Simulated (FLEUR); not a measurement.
# Magnetic state of GdS from several starts, part 3 of 3

Aim: find out whether GdS carries moments, and which collinear order costs least.

FLEUR MaX-R8.1; LDA (VWN) with U = 6.7 eV, J = 0.7 eV on Gd f; all-electron FLAPW, Dirac cores, scalar-relativistic bands.

So far, largest spin moment in the muffin-tin sphere (μB): step 2 (order 1, typed as ferro +) 7.06; step 3 (run 2 (antiferro q=(0,0,1/2) +-)) 7.14; step 4 (start 3: antiferro q=(0,1/2,1/2) +-) 7.09.

## (5) An attempt with other settings

A slip in the input shows what the program catches and what it lets pass.

inp.xml

```
<?xml version="1.0" encoding="UTF-8" standalone="no"?>
<fleurInput fleurInputVersion="0.39">
   <comment>
      GdS
   </comment>
   <calculationSetup>
      <cutoffs Kmax="3.69" Gmax="11.1" GmaxXC="11.1" numbands="0"/>
      <scfLoop itmax="100" minDistance="0.0001" maxIterBroyd="15" imix="Anderson" alpha="0.05" precondParam="0.0" spinf="2.0" sdNocoIR="T"/>
      <coreElectrons ctail="T" frcor="F" kcrel="0" coretail_lmax="0"/>
      <xcFunctional name="vwn" relativisticCorrections="F"/>
      <magnetism jspins="2"/>
      <soc l_soc="F" theta="0.0" phi="0.0" spav="F"/>
      <expertModes spex="0" secvar="F"/>
      <geometryOptimization l_f="F" forcealpha="1.0" forcemix="BFGS" epsdisp="0.00001" epsforce="0.00001"/>
      <ldaU l_linMix="F" mixParam="0.05" spinf="1.0"/>
   </calculationSetup>
   <cell>
      <bzIntegration valenceElectrons="24.0" mode="hist" fermiSmearingEnergy="0.00293995">
         <kPointListSelection listName="default-1"/>
         <xi:include xmlns:xi="http://www.w3.org/2001/XInclude" href="kpts.xml"> </xi:include>
      </bzIntegration>
      <xi:include xmlns:xi="http://www.w3.org/2001/XInclude" href="sym.xml"> </xi:include>
      <bulkLattice scale="1.0">
         <bravaisMatrix>
            <row-1>    0.0000000000000000     5.2829153233779733     5.2829153233779733</row-1>
            <row-2>    5.2829153233779733     0.0000000000000000     5.2829153233779733</row-2>
            <row-3>    5.2829153233779733     5.2829153233779733     0.0000000000000000</row-3>
         </bravaisMatrix>
      </bulkLattice>
   </cell>
   <atomSpecies>
      <species name="Gadolinium7.000" element="Gd" atomicNumber="64">
         <mtSphere radius="2.8" gridPoints="925" logIncrement="0.014"/>
         <atomicCutoffs lmax="10" lnonsphr="8"/>
         <electronConfig flipSpins="F">
            <coreConfig>(1s1/2) (2s1/2) (2p1/2) (2p3/2) (3s1/2) (3p1/2) (3p3/2) (4s1/2) (3d3/2) (3d5/2) (4p1/2) (4p3/2) (4d3/2) (4d5/2)</coreConfig>
            <valenceConfig>(5s1/2) (5p1/2) (5p3/2) (6s1/2) (4f5/2) (4f7/2) (5d3/2) (5d5/2)</valenceConfig>
            <stateOccupation state="(4f5/2)" spinUp="2.5" spinDown="0.5"/>
            <stateOccupation state="(4f7/2)" spinUp="4.0" spinDown="0.0"/>
            <stateOccupation state="(5d3/2)" spinUp="0.4" spinDown="0.0"/>
            <stateOccupation state="(5d5/2)" spinUp="0.6" spinDown="0.0"/>
         </electronConfig>
         <energyParameters s="6" p="6" d="5" f="4"/>
         <ldaU l="3" U="6.7" J="0.7" l_amf="F"/>
         <lo type="SCLO" l="0" n="5" eDeriv="0"/>
         <lo type="SCLO" l="1" n="5" eDeriv="0"/>
      </species>
      <species name="Sulfur (S)" element="S" atomicNumber="16">
         <mtSphere radius="2.03" gridPoints="671" logIncrement="0.017"/>
         <atomicCutoffs lmax="8" lnonsphr="6"/>
         <electronConfig flipSpins="F">
            <coreConfig>(1s1/2) (2s1/2) (2p1/2) (2p3/2)</coreConfig>
            <valenceConfig>(3s1/2) (3p1/2) (3p3/2)</valenceConfig>
            <stateOccupation state="(3p1/2)" spinUp="0.666667" spinDown="0.666667"/>
            <stateOccupation state="(3p3/2)" spinUp="1.333333" spinDown="1.333333"/>
         </electronConfig>
         <energyParameters s="3" p="3" d="3" f="4"/>
      </species>
   </atomSpecies>
   <atomGroups>
      <atomGroup species="Gadolinium7.000">
         <relPos label="                   1">.0000000000 .0000000000 .0000000000</relPos>
         <force calculate="T" relaxXYZ="TTT"/>
      </atomGroup>
      <atomGroup species="Sulfur (S)">
         <relPos label="                   2">1.000/2.000 1.000/2.000 1.000/2.000</relPos>
         <force calculate="T" relaxXYZ="TTT"/>
      </atomGroup>
   </atomGroups>
   <output dos="F" band="F" slice="F">
      <bandDOS minEnergy="-.5*Htr" maxEnergy="0.5*Htr" sigma="0.015" storeEVData="T"/>
      <plotting iplot="0" polar="F">
         <plot TwoD="T" vec1="  1.0  0.0  0.0" vec2="  0.0  1.0  0.0" vec3="  0.0  0.0  1.0" zero="  0.0  0.0  0.0" file="plot"/>
      </plotting>
      <moessbauerParams electricFieldGradient="F" isomerShift="F" coreHyperfine="F" valenceHyperfine="F"/>
   </output>
</fleurInput>
```

crystal.txt

```
GdS
&input film=F cartesian=F /
0.00000000000  2.79559839630  2.79559839630
2.79559839630  0.00000000000  2.79559839630
2.79559839630  2.79559839630  0.00000000000
1.8897261246
1.0 1.0 1.0

2
64 0.00000000000  0.00000000000  0.00000000000 : 7.000
16 0.50000000000  0.50000000000  0.50000000000

&kpt div1=1 div2=1 div3=1 gamma=T /
```

Run with:

```console
$ OMP_NUM_THREADS=1 inpgen -f crystal.txt > inpgen.log  # inp.xml is then edited as shown
$ OMP_NUM_THREADS=4 fleur_MPI > fleur.log
```

Output:

```text
[banner, memory and clock lines left out]
Welcome to FLEUR        (www.flapw.de)
      MaX-Release 8.1          (www.max-centre.eu)

 ========== k-point set info ==========
 Selected k-point list: default-1
 k-point list type: mesh
 1 x 1 x 1
 Number of k points: 1

 [... set-up left out ...]
 Iteration:     1   Distance:      24.21877204 me/bohr^3
 Iteration:     2   Distance:      22.94104731 me/bohr^3
 Iteration:     3   Distance:      14.00125302 me/bohr^3
 Iteration:     4   Distance:      31.73471496 me/bohr^3
 Iteration:     5   Distance:      38.05477415 me/bohr^3
 Invalid elements in DFT+U matrix after mixing:
 Reset of history
 Iteration:     6   Distance:      45.79339463 me/bohr^3
 Iteration:     7   Distance:      14.67715186 me/bohr^3
 Iteration:     8   Distance:       6.45759394 me/bohr^3
 Iteration:     9   Distance:       4.50140038 me/bohr^3
 Iteration:    10   Distance:       2.43603978 me/bohr^3
 Iteration:    11   Distance:       2.61035527 me/bohr^3
 Iteration:    12   Distance:       0.85866052 me/bohr^3
 Iteration:    13   Distance:       0.73450540 me/bohr^3
 Iteration:    14   Distance:       0.24955147 me/bohr^3
[... lines left out ...]
 Iteration:    18   Distance:       0.01203818 me/bohr^3
 Invalid elements in DFT+U matrix after mixing:
 Reset of history
 Iteration:    19   Distance:       0.00140921 me/bohr^3
 Iteration:    20   Distance:       0.00139517 me/bohr^3
 Iteration:    21   Distance:       0.00124450 me/bohr^3
 Iteration:    22   Distance:       0.00072518 me/bohr^3
 Iteration:    23   Distance:       0.00012848 me/bohr^3
 Iteration:    24   Distance:       0.00001760 me/bohr^3

 ********************************************************************
 Run finished successfully
 Stop message:
   all done
 ********************************************************************

--- out.xml (last complete iteration) ---
<iteration numberForCurrentRun="   24" overallNumber="   24">
         [... left out ...]
         <bandgap value="0.0000000000" units="eV"/>
         <sumValenceSingleParticleEnergies value="-2.7684291626" units="Htr"/>
         <FermiEnergy value="0.3426456945" units="Htr"/>
         [... left out ...]
         <magneticMomentsInMTSpheres units="muBohr">
            <globalMagMoment atomType="1" vec="0.00000   0.00000   7.31241"/>
            <globalMagMoment atomType="2" vec="0.00000   0.00000   0.16229"/>
         </magneticMomentsInMTSpheres>
         [... left out ...]
         <totalEnergy value="   -11670.7885805238" units="Htr">
            <sumOfEigenvalues value="    -7153.9747437820">
               <coreElectrons value="-7151.2063146194"/>
               <valenceElectrons value="-2.7684291626"/>
            </sumOfEigenvalues>
         [... left out ...]
            <freeEnergy value="-11670.7941944833"/>
            <extrapolationTo0K value="-11670.7913875035"/>
         </totalEnergy>
         [... left out ...]
         <ldaUDensityMatrixConvergence>
            <distance spin="1" distance="0.000000"/>
            <distance spin="2" distance="0.000000"/>
         </ldaUDensityMatrixConvergence>
         <densityConvergence units="me/bohr^3">
            <chargeDensity spin="1" distance="0.0000109781"/>
            <chargeDensity spin="2" distance="0.0000080190"/>
            <overallChargeDensity distance="0.0000176004"/>
            <spinDensity distance="0.0000077377"/>
         </densityConvergence>
      </iteration>
```

Wall time 10 s (1 MPI rank of Arm Neoverse V1, shared host); peak memory 0.1 GiB.

The run converged, but its input is faulty, so its numbers are not to be trusted.

The fault in the input: one k-point for a small cell.

Side by side:

```
           quantity    this run   first run  difference
largest moment (μB)      7.3124      7.0626       0.250
 magnetization (μB)           8       7.086       0.914
   free energy (eV)  -317578.49  -317589.20        10.7
```

One result that differs is the magnetization, 8 μB against 7.09 μB.

A single point can't sample the zone of a small cell; the mesh must follow the cell's size.

## (6) Ranking

Free energies are divided by the number of seeded atoms, so that cells of unlike size compare. Wavevectors q in the names are fractions of the primitive cell's reciprocal vectors.

Orders:

```csv
start,final state,typed order kept,energy over the lowest (meV a seeded atom),largest sphere moment (μB),net moment (μB a primitive cell),mesh matched,CPU time (s)
ferro +,ferromagnetic,yes,23.67,7.063,7.086,yes,29.26
"antiferro q=(0,0,1/2) +-",antiferromagnetic,yes,0,7.138,0,yes,160.9
"antiferro q=(0,1/2,1/2) +-",antiferromagnetic,yes,15.44,7.091,0,yes,185.3
```

## (7) Spin–orbit coupling, moments along [001]

Spin–orbit coupling ties the spins to the lattice and lets orbital moments form.

A new self-consistent run of the start antiferro q=(0,0,1/2) +-, with the moments along z. Here n_mmp_mat seeds f states of whole m by Hund's three rules. The k list default-1 (kpts.xml, not shown) is a Γ-centred 6×6×3 mesh.

inp.xml

```
<?xml version="1.0" encoding="UTF-8" standalone="no"?>
<fleurInput fleurInputVersion="0.39">
   <comment>
      GdS
   </comment>
   <calculationSetup>
      <cutoffs Kmax="3.69" Gmax="11.1" GmaxXC="11.1" numbands="128"/>
      <scfLoop itmax="130" minDistance="0.0001" maxIterBroyd="15" imix="Anderson" alpha="0.05" precondParam="0.0" spinf="2.0" sdNocoIR="T"/>
      <coreElectrons ctail="T" frcor="F" kcrel="0" coretail_lmax="0"/>
      <xcFunctional name="vwn" relativisticCorrections="F"/>
      <magnetism jspins="2"/>
      <soc l_soc="T" theta="0.0" phi="0.0" spav="F"/>
      <expertModes spex="0" secvar="F"/>
      <geometryOptimization l_f="F" forcealpha="1.0" forcemix="BFGS" epsdisp="0.00001" epsforce="0.00001"/>
      <ldaU l_linMix="F" mixParam="0.05" spinf="1.0"/>
   </calculationSetup>
   <cell>
      <bzIntegration valenceElectrons="48.0" mode="hist" fermiSmearingEnergy="0.00293995">
         <kPointListSelection listName="default-1"/>
         <xi:include xmlns:xi="http://www.w3.org/2001/XInclude" href="kpts.xml"> </xi:include>
      </bzIntegration>
      <xi:include xmlns:xi="http://www.w3.org/2001/XInclude" href="sym.xml"> </xi:include>
      <bulkLattice scale="1.0">
         <bravaisMatrix>
            <row-1>    0.0000000000000000     5.2829153233779733     5.2829153233779733</row-1>
            <row-2>    5.2829153233779733     0.0000000000000000     5.2829153233779733</row-2>
            <row-3>   10.5658306467559466    10.5658306467559466     0.0000000000000000</row-3>
         </bravaisMatrix>
      </bulkLattice>
   </cell>
   <atomSpecies>
      <species name="Gadolinium7.000" element="Gd" atomicNumber="64">
         <mtSphere radius="2.8" gridPoints="925" logIncrement="0.014"/>
         <atomicCutoffs lmax="10" lnonsphr="8"/>
         <electronConfig flipSpins="F">
            <coreConfig>(1s1/2) (2s1/2) (2p1/2) (2p3/2) (3s1/2) (3p1/2) (3p3/2) (4s1/2) (3d3/2) (3d5/2) (4p1/2) (4p3/2) (4d3/2) (4d5/2)</coreConfig>
            <valenceConfig>(5s1/2) (5p1/2) (5p3/2) (6s1/2) (4f5/2) (4f7/2) (5d3/2) (5d5/2)</valenceConfig>
            <stateOccupation state="(4f5/2)" spinUp="2.5" spinDown="0.5"/>
            <stateOccupation state="(4f7/2)" spinUp="4.0" spinDown="0.0"/>
            <stateOccupation state="(5d3/2)" spinUp="0.4" spinDown="0.0"/>
            <stateOccupation state="(5d5/2)" spinUp="0.6" spinDown="0.0"/>
         </electronConfig>
         <energyParameters s="6" p="6" d="5" f="4"/>
         <ldaU l="3" U="6.7" J="0.7" l_amf="F"/>
         <lo type="SCLO" l="0" n="5" eDeriv="0"/>
         <lo type="SCLO" l="1" n="5" eDeriv="0"/>
      </species>
      <species name="Gadolinium-7.000" element="Gd" atomicNumber="64">
         <mtSphere radius="2.8" gridPoints="925" logIncrement="0.014"/>
         <atomicCutoffs lmax="10" lnonsphr="8"/>
         <electronConfig flipSpins="F">
            <coreConfig>(1s1/2) (2s1/2) (2p1/2) (2p3/2) (3s1/2) (3p1/2) (3p3/2) (4s1/2) (3d3/2) (3d5/2) (4p1/2) (4p3/2) (4d3/2) (4d5/2)</coreConfig>
            <valenceConfig>(5s1/2) (5p1/2) (5p3/2) (6s1/2) (4f5/2) (4f7/2) (5d3/2) (5d5/2)</valenceConfig>
            <stateOccupation state="(4f5/2)" spinUp="0.5" spinDown="2.5"/>
            <stateOccupation state="(4f7/2)" spinUp="0.0" spinDown="4.0"/>
            <stateOccupation state="(5d3/2)" spinUp="0.0" spinDown="0.4"/>
            <stateOccupation state="(5d5/2)" spinUp="0.0" spinDown="0.6"/>
         </electronConfig>
         <energyParameters s="6" p="6" d="5" f="4"/>
         <ldaU l="3" U="6.7" J="0.7" l_amf="F"/>
         <lo type="SCLO" l="0" n="5" eDeriv="0"/>
         <lo type="SCLO" l="1" n="5" eDeriv="0"/>
      </species>
      <species name="Sulfur (S)" element="S" atomicNumber="16">
         <mtSphere radius="2.03" gridPoints="671" logIncrement="0.017"/>
         <atomicCutoffs lmax="8" lnonsphr="6"/>
         <electronConfig flipSpins="F">
            <coreConfig>(1s1/2) (2s1/2) (2p1/2) (2p3/2)</coreConfig>
            <valenceConfig>(3s1/2) (3p1/2) (3p3/2)</valenceConfig>
            <stateOccupation state="(3p1/2)" spinUp="0.666667" spinDown="0.666667"/>
            <stateOccupation state="(3p3/2)" spinUp="1.333333" spinDown="1.333333"/>
         </electronConfig>
         <energyParameters s="3" p="3" d="3" f="4"/>
      </species>
   </atomSpecies>
   <atomGroups>
      <atomGroup species="Gadolinium7.000">
         <relPos label="                   1">.0000000000 .0000000000 .0000000000</relPos>
         <force calculate="T" relaxXYZ="TTT"/>
      </atomGroup>
      <atomGroup species="Gadolinium-7.000">
         <relPos label="                   2">.0000000000 .0000000000 1.000/2.000</relPos>
         <force calculate="T" relaxXYZ="TTT"/>
      </atomGroup>
      <atomGroup species="Sulfur (S)">
         <relPos label="                   3">1.000/2.000 1.000/2.000 1.000/4.000</relPos>
         <relPos label="                   4">1.000/2.000 1.000/2.000 -1.000/4.000</relPos>
         <force calculate="T" relaxXYZ="TTT"/>
      </atomGroup>
   </atomGroups>
   <output dos="F" band="F" slice="F">
      <bandDOS minEnergy="-.5*Htr" maxEnergy="0.5*Htr" sigma="0.015" storeEVData="T"/>
      <plotting iplot="0" polar="F">
         <plot TwoD="T" vec1="  1.0  0.0  0.0" vec2="  0.0  1.0  0.0" vec3="  0.0  0.0  1.0" zero="  0.0  0.0  0.0" file="plot"/>
      </plotting>
      <moessbauerParams electricFieldGradient="F" isomerShift="F" coreHyperfine="F" valenceHyperfine="F"/>
   </output>
</fleurInput>
```

crystal.txt

```
GdS
&input film=F cartesian=F /
0.00000000000  2.79559839630  2.79559839630
2.79559839630  0.00000000000  2.79559839630
5.59119679260  5.59119679260  0.00000000000
1.8897261246
1.0 1.0 1.0

4
64 0.00000000000  0.00000000000  0.00000000000 : 7.000
64 0.00000000000  0.00000000000  0.50000000000 : -7.000
16 0.50000000000  0.50000000000  0.25000000000
16 0.50000000000  0.50000000000  0.75000000000

&soc 0.0000000 0.0000000 /
&kpt div1=6 div2=6 div3=3 gamma=T /
```

Run with:

```console
$ OMP_NUM_THREADS=1 inpgen -f crystal.txt > inpgen.log  # inp.xml is then edited as shown
$ OMP_NUM_THREADS=1 mpirun -n 4 fleur_MPI > fleur.log
```

Output:

```text
[banner, memory and clock lines left out]
Welcome to FLEUR        (www.flapw.de)
      MaX-Release 8.1          (www.max-centre.eu)

 ========== k-point set info ==========
 Selected k-point list: default-1
 k-point list type: mesh
 6 x 6 x 3
 Number of k points: 56

 [... set-up left out ...]
 Iteration:     1   Distance:      23.10137972 me/bohr^3
 Iteration:     2   Distance:      22.07698495 me/bohr^3
 Iteration:     3   Distance:       7.13009698 me/bohr^3
 Iteration:     4   Distance:       3.83328325 me/bohr^3
 Iteration:     5   Distance:       1.34830681 me/bohr^3
 Iteration:     6   Distance:       0.29545522 me/bohr^3
 Iteration:     7   Distance:       0.20678755 me/bohr^3
 Iteration:     8   Distance:       0.06591341 me/bohr^3
 Iteration:     9   Distance:       0.04695255 me/bohr^3
 Iteration:    10   Distance:       0.00737574 me/bohr^3
 Iteration:    11   Distance:       0.00295520 me/bohr^3
 Iteration:    12   Distance:       0.00218251 me/bohr^3
 Iteration:    13   Distance:       0.00028707 me/bohr^3
 Iteration:    14   Distance:       0.00021040 me/bohr^3
 Iteration:    15   Distance:       0.00016803 me/bohr^3
 Iteration:    16   Distance:       0.00016118 me/bohr^3
 Iteration:    17   Distance:       0.00008251 me/bohr^3

 ********************************************************************
 Run finished successfully
 Stop message:
   all done
 ********************************************************************

--- out.xml (last complete iteration) ---
<iteration numberForCurrentRun="   17" overallNumber="   17">
         [... left out ...]
         <bandgap value="0.0000048716" units="eV"/>
         <sumValenceSingleParticleEnergies value="-7.4312136528" units="Htr"/>
         <FermiEnergy value="0.3713650361" units="Htr"/>
         [... left out ...]
         <magneticMomentsInMTSpheres units="muBohr">
            <globalMagMoment atomType="1" vec="0.00000   0.00000   7.12754"/>
            <globalMagMoment atomType="2" vec="0.00000   0.00000  -7.12754"/>
            <globalMagMoment atomType="3" vec="0.00000   0.00000   0.00000"/>
         </magneticMomentsInMTSpheres>
         <orbitalMomentsInMTSpheres units="muBohr">
            <globalMagMoment atomType="1" vec="-0.00078  -0.00078  -0.00637"/>
            <globalMagMoment atomType="2" vec="0.00078   0.00078   0.00637"/>
            <globalMagMoment atomType="3" vec="0.00000   0.00000   0.00000"/>
         </orbitalMomentsInMTSpheres>
         [... left out ...]
         <totalEnergy value="   -23342.4028420479" units="Htr">
            <sumOfEigenvalues value="   -14315.2789262634">
               <coreElectrons value="-14307.8477126105"/>
               <valenceElectrons value="-7.4312136528"/>
            </sumOfEigenvalues>
         [... left out ...]
            <freeEnergy value="-23342.4035461824"/>
            <extrapolationTo0K value="-23342.4031941151"/>
         </totalEnergy>
         [... left out ...]
         <ldaUDensityMatrixConvergence>
            <distance spin="1" distance="0.000003"/>
            <distance spin="2" distance="0.000002"/>
         </ldaUDensityMatrixConvergence>
         <densityConvergence units="me/bohr^3">
            <chargeDensity spin="1" distance="0.0000664530"/>
            <chargeDensity spin="2" distance="0.0000420189"/>
            <overallChargeDensity distance="0.0000745299"/>
            <spinDensity distance="0.0000825134"/>
         </densityConvergence>
      </iteration>
```

Run time: 4 min. Hardware: 4 MPI ranks; peak memory 0.8 GiB; 16 min of CPU time.

Spin moment in the muffin-tin sphere by atom:

```csv
atom,spin moment in the muffin-tin sphere (μB)
Gd1,7.13
Gd2,-7.13
S3,0.00
S4,0.00
```

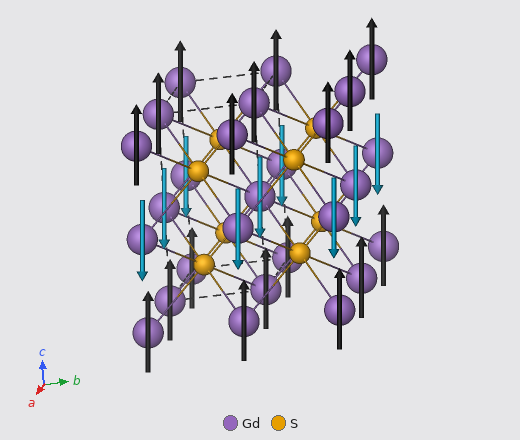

Spin moment in the muffin-tin sphere as arrows, the longest 7.13 μB. Up and down stand for the sign. Arrows give size and sign along the axis of quantisation, drawn up and down the page. The two directions have two colours. Bonds to atoms that aren't drawn are left out. 2×2×1 cells are drawn. Some periodic images of atoms are drawn too.

This step gave:

```yaml
free_energy: -635179.1588 eV
program_s_band_gap_on_this_mesh_in_a_metal_only_a_level_spacing: 4.87e-6 eV
magnetization: 0 μB
final_state: antiferromagnetic
orbital_moment_along_the_spin: -0.00637 μB
```

Orbital moment in the sphere, along the spin axis by atom:

```
atom  orbital moment in the sphere, along the spin axis (μB)
 Gd1                                                 -0.0064
 Gd2                                                  0.0064
  S3                                                  0.0000
  S4                                                  0.0000
```

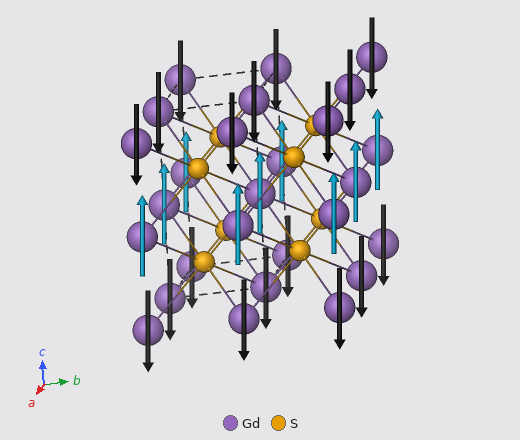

Orbital moment in the sphere, along the spin axis as arrows, the longest 0.00637 μB. Up and down stand for the sign. Arrows give size and sign along the axis of quantisation, drawn up and down the page. The two directions have two colours. Bonds to atoms that aren't drawn are left out. 2×2×1 cells are drawn. Some periodic images of atoms are drawn too.

## (8) What came out

* lowest state found: antiferromagnetic (typed antiferro q=(0,0,1/2) +-)
* largest site spin moment: 7.14 μB
* next finished state: antiferromagnetic, 15.4 meV a seeded atom higher
* orbital moment on the atom of largest spin, along its spin (spin–orbit run): -0.00637 μB
* spin plus orbital moment: Gd 7.12 μB

**Reading.** The lowest state found is antiferromagnetic, reached from the start antiferro q=(0,0,1/2) +-, with moments up to 7.14 μB. The next finished state costs 15 meV a seeded atom. The shell is near half filling, where Hund's rules give no orbital moment. Only 3 starts were tried; other patterns of signs, canted and longer-period orders were not. The f shell is half filled, so the spin-only picture is fair.

[Logs and program files are shortened in this print: banners, set-up blocks, solver, clock and traceback lines can be left out without a mark of their own.]

[Logs are printed without paths, hosts, clocks, repeated set-up lines and the standing remarks that a program may print on its own settings, such as how far it seeks lower states.]

[Hosts, paths, dates, database ids (printed as entryN), source tags and the programs' standing remarks are cut or masked in the printed files.]

[Where a cell is said to come from a database of computed structures, the database is the Materials Project.]
